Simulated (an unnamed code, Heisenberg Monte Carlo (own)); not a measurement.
# FeBO3: checking a spin model with pencil and paper

Task: from a short table of exchange couplings for FeBO3, derive the molecular field and what follows from it.

Program: the unnamed code. Level of theory: PBE with U = 4.5 eV on Fe d; plane-wave spin-polarised DFT, collinear, default PAW files, exchange couplings from one run's states. Results are calculated unless marked as measured.

Experimental background.

“Observation of c-axis Magnetization at Low Temperatures in Weak Ferromagnet FeBO3 Reveals a Spin-Reorientation Transition” (2023, arxiv:2305.16082) reports for FeBO3, calcite-type, by vibrating sample magnetometry, 4 T along c (single crystal grown by top-seeded solution growth): ordering temperature (Neel temperature of canted antiferromagnetic order) 347 K [Read from the abrupt change in magnetization under a 4 T field along c, not at zero …].

In doubt: warnings of the run leave room for a lower electronic state (unnamed code), so energies may not be the lowest and differences between runs may mislead.

### Step 1. The structure

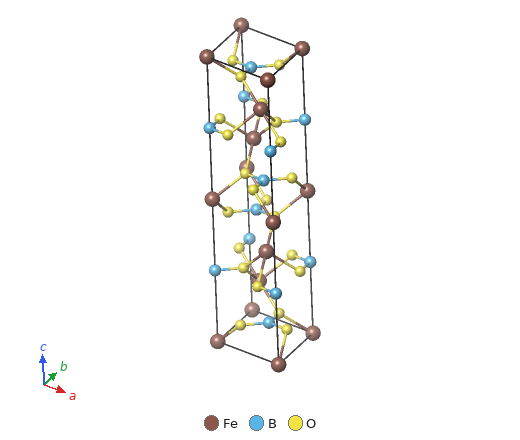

The cell as given, slightly off an axis (iron brown, boron blue, oxygen yellow). This picture shows the conventional cell, with its axes. Bonds to atoms that aren't drawn are left out. Some periodic images of atoms are drawn too.

### Step 2. What the run gave

Contents of input.yaml:

```yaml
crystal:
  lattice:
    - [2.313, 1.3354111726, 4.831]
    - [-2.313, 1.3354111726, 4.831]
    - [0.0, -2.6708223453, 4.831]
  atoms:
    - { symbol: Fe, position: [0.0, 0.0, 0.0], spin: 4.0 }
    - { symbol: Fe, position: [0.5, 0.5, 0.5], spin: -4.0 }
    - { symbol: B, position: [0.25, 0.25, 0.25] }
    - { symbol: B, position: [0.75, 0.75, 0.75] }
    - { symbol: O, position: [0.5481, 0.9519, 0.25] }
    - { symbol: O, position: [0.25, 0.5481, 0.9519] }
    - { symbol: O, position: [0.9519, 0.25, 0.5481] }
    - { symbol: O, position: [0.4519, 0.0481, 0.75] }
    - { symbol: O, position: [0.75, 0.4519, 0.0481] }
    - { symbol: O, position: [0.0481, 0.75, 0.4519] }
magnetization:
  spin_polarized: true
kpoints:
  mp_grid: { grid: [6, 6, 6] }
  band_path:
    path:
      - [0.0, 0.0, 0.0]
      - [-0.5, -0.5, -0.5]
      - [-0.5, -0.2176073395, -0.7823926605]
      - [-0.2176073395, 0.2176073395, -0.5]
      - [0.0, 0.0, -0.5]
      - [0.0, 0.0, 0.0]
      - [0.0, 0.3588036697, -0.3588036697]
    npoints: 11
hamiltonian:
  xc: pbe
  hubbard:
    sites: [{ species: Fe, l: d, u_eff: 4.5, starting_ns: occupation_matrices }]
scf:
  occupations: { method: fermi_dirac, width: 0.02 }
  lower_state_search: "off"
output:
  write_bands: true
  eigenstates:
    nscf_kmesh: { grid: [8, 8, 8] }
    top_band: c74
    exchange_couplings: { magnetic: [{ species: Fe }] }
checkpoint:
  read: ground.run
```

Run with:

```bash
$ dft run input.yaml --threads 4 --pin off --max-ram 15360MiB --backend cpu --events-out ev --progress --plain --runs-dir out
```

Numbers of over 12 decimals in the logs are rounded to 6 here.

The log of the run:

```text
Fe: projections on atomic orbitals take those of the free atom [Ne] 3s2 3p6 3d6 4s2, of charge +0.00 (hamiltonian.pseudopotentials.projection_atoms); the dataset's partial waves leave at most 1.1e-6 of an orbital's norm unspanned inside its sphere
[...]
k-point 1 ↑: bands = [... 33 lower, 7.5812, 7.6677, 7.7797, 8.0106, 10.9329, 10.9663, 10.9955, 11.5716, ... 10 higher]
  k-point 2 ↑: bands = [... 33 lower, 7.5063, 7.6784, 7.8581, 8.1093, 10.8548, 10.9094, 11.0034, 11.4772, ... 10 higher]
  k-point 39 ↓: bands = [... 33 lower, 7.3941, 7.3941, 7.9575, 7.9575, 10.9063, 10.9063, 10.9484, 11.5937, ... 10 higher]
Occupation matrices written to <dir>
[key lines of the parts left out:]
SCF converged after 2 iterations
Magnetization: 0.0000 μB (37.0000 up, 37.0000 down)
Free energy (F): -12677.067720 eV
Fermi energy:    9.565897 eV
```

Run time: 16 min. Hardware: 4 threads of Arm Neoverse V1, shared host; peak memory 2.2 GiB.

This run about the antiferromagnetic state, at constrained moments, gave the couplings below. The convention is E = −Σ J_ij e_i·e_j over ordered pairs of unit vectors, so every pair counts twice and J > 0 favours parallel moments. The Fe atoms that carry the moments see the same couplings, so one of them stands for all; s is +1 for neighbours whose moment is parallel in this state and −1 for opposed ones.

| distance (Å) | neighbours z | s | J (meV) |
| --- | --- | --- | --- |
| 3.60 | 6 | -1 | -9.38 |
| 4.63 | 6 | +1 | -0.213 |
| 5.52 | 6 | +1 | 0.0259 |
| 5.86 | 6 | -1 | -0.673 |

Shells beyond 5.86 Å are left out: from this cut on the running sum stays, over the next shells, within 2.5 % of the sum out to 11.9 Å, so closeness to the program's value is partly built in; the exercise shows the formula.

### Step 3. The molecular field

Replace the neighbours of one spin by their thermal mean, ⟨e_j⟩ = s_j m ẑ. Since each pair enters the energy twice, the spin feels E = −h e_z with h = 2 J₀ m and J₀ = Σ z s J. A classical unit vector in this field has m = L(h/k_BT), and the Langevin function starts as L(x) ≈ x/3. A solution with m ≠ 0 first appears where 2 J₀/(3 k_BT) = 1.

| distance (Å) | z × s × J | term (meV) | running J₀ (meV) | 2 J₀/3k_B (K) |
| --- | --- | --- | --- | --- |
| 3.60 | 6 × (-1) × (-9.38) | 56.3 | 56.3 | 435 |
| 4.63 | 6 × (+1) × (-0.213) | -1.28 | 55.0 | 426 |
| 5.52 | 6 × (+1) × (0.0259) | 0.155 | 55.2 | 427 |
| 5.86 | 6 × (-1) × (-0.673) | 4.04 | 59.2 | 458 |

With k_B = 0.08617 meV/K: T = 2 × 59.20 / (3 × 0.08617) = 458 K. The program, summing all shells, gives 465 K.

### Step 4. A check against total energies

The energy of a collinear order is −Σ z s J a spin, with the signs s of that order. Summed by program over every pair out to 11.9 Å, against the free energies of self-consistent runs at a smearing of 0.02 eV (meV a magnetic atom, above «antiferro +−»; q in fractions of the reciprocal vectors of the smallest cell):

| typed order | from the couplings | self-consistent | largest moment (μB) |
| --- | --- | --- | --- |
| antiferro q=(0,0,1/2) +−+− | 60.2 | 61.9 | 4.00 |
| antiferro q=(1/2,1/2,1/2) +−+− | 62.4 | 65.3 | 4.00 |
| antiferro q=(0,1/2,1/2) +−−+ | 73.7 | 80.8 | 4.00 |
| ferro ++ | 121 | 139 | 4.03 |

### Step 5. Outcome

| Item | Value |
| --- | --- |
| J₀ from the table | 59.2 meV |
| mean-field temperature by hand | 458 K |
| mean-field temperature of the program | 465 K |

What this shows: The table gives J₀ = 59.2 meV and a mean-field temperature of 458 K, 1.5 % from the program's value. Summed by distance, the neighbours at 3.60 Å support the order most, with 56.3 meV. The couplings miss the energies of the other orders by up to 12 %; leaving out the last 1 Å of pairs moves the sums by up to 0.0137 meV. Fluctuations lower the estimate: 325 K by Tyablikov, 331 K by Monte Carlo (own code), smoothed heat-capacity peak and 368 K by its susceptibility peak, against 465 K in mean field.

To bear in mind: The temperatures are classical; the common factor (S+1)/S = 1.4 would raise each of them, so which level comes nearest to experiment can rest on a cancellation. On simple test lattices, Monte Carlo cells of this size put the heat-capacity peak about 5 % under the transition. This exercise is set only for crystals whose listed pairs give the program's mean-field value within 4 %, so that agreement is no test of the method. Temperatures are for classical spins of fixed length. The cell is a database entry; whether it is the phase that this substance takes at low temperature was not checked, so the results belong to this structure alone. The program's own search for lower states was off in the run that this rests on.

Comparison with the measured values:

```
                quantity  measured  mean field, by hand     Tyablikov  Monte Carlo (own code), smoothed heat-capacity peak  its susceptibility peak
ordering temperature (K)       347        458 (+32.0 %)  325 (-6.4 %)                                         331 (-4.7 %)             368 (+5.9 %)
```

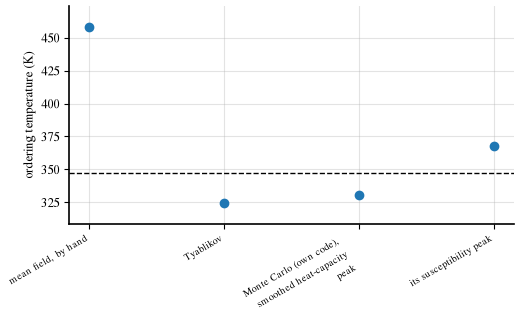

The ordering temperature by level; the dashed line is the measured value.

Measured values from arxiv:2305.16082 (2023).

How well it matches: For the ordering temperature, of the levels listed nearest comes Monte Carlo (own code), smoothed heat-capacity peak (-4.7 %, good agreement) and farthest mean field, by hand (+32.0 %, a clear miss). No cell relaxation is part of this session.

[Logs and program files are shortened in this print: banners, set-up blocks, solver, clock and traceback lines can be left out without a mark of their own.]

[Logs are printed without paths, hosts, clocks, repeated set-up lines and the standing remarks that a program may print on its own settings, such as how far it seeks lower states.]

[Hosts, paths, dates, database ids (printed as entryN), source tags and the programs' standing remarks are cut or masked in the printed files.]

[Where a cell is said to come from a database of computed structures, the database is the Materials Project.]
